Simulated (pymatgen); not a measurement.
# RbBH₄ seen with X-rays and with neutrons

RbBH₄ in the tetragonal space group I4̄2m; a = 5.006 Å and c = 7.816 Å. Both patterns were computed from this one structure by kinematic theory, for X-rays of 0.4959 Å and neutrons of 1.622 Å (nuclear scattering alone). The axis Q = 4π sin θ/λ doesn’t depend on the wavelength, so lines of the same planes stand at the same place.

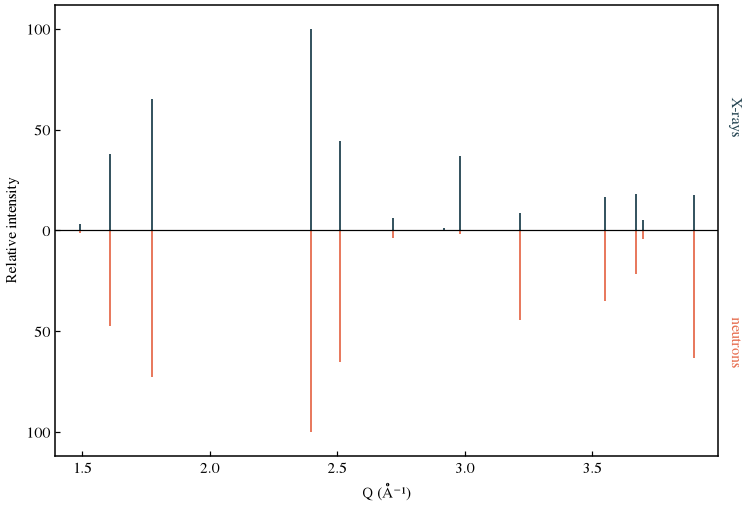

(112), at d = 2.623 Å, is the strongest line with both in the range shown. (222) goes from 18 % with X-rays to 63 % with neutrons. (202) goes from 37 % with X-rays to 2 % with neutrons. X-rays scatter from electrons, so Rb with 37 of them outweighs H with 1, and the atoms' scattering falls off towards high Q. Neutrons scatter from nuclei, without such a fall-off, and with scattering lengths that have nothing to do with the number of electrons: 7.1 fm for Rb, 5.3 fm for B and −3.7 fm for H. The negative sign of H means a phase opposite to that of the other nuclei. Both patterns are scaled to their strongest line in the range shown; lines under about 1 % are missing.

Run times and hardware (pymatgen, RbBH4), all on 1 thread of Arm Neoverse V1, shared host:

| run | wall time |
| --- | --- |
| X-ray powder pattern | 1.4 s |
| neutron powder pattern | 1.4 s |
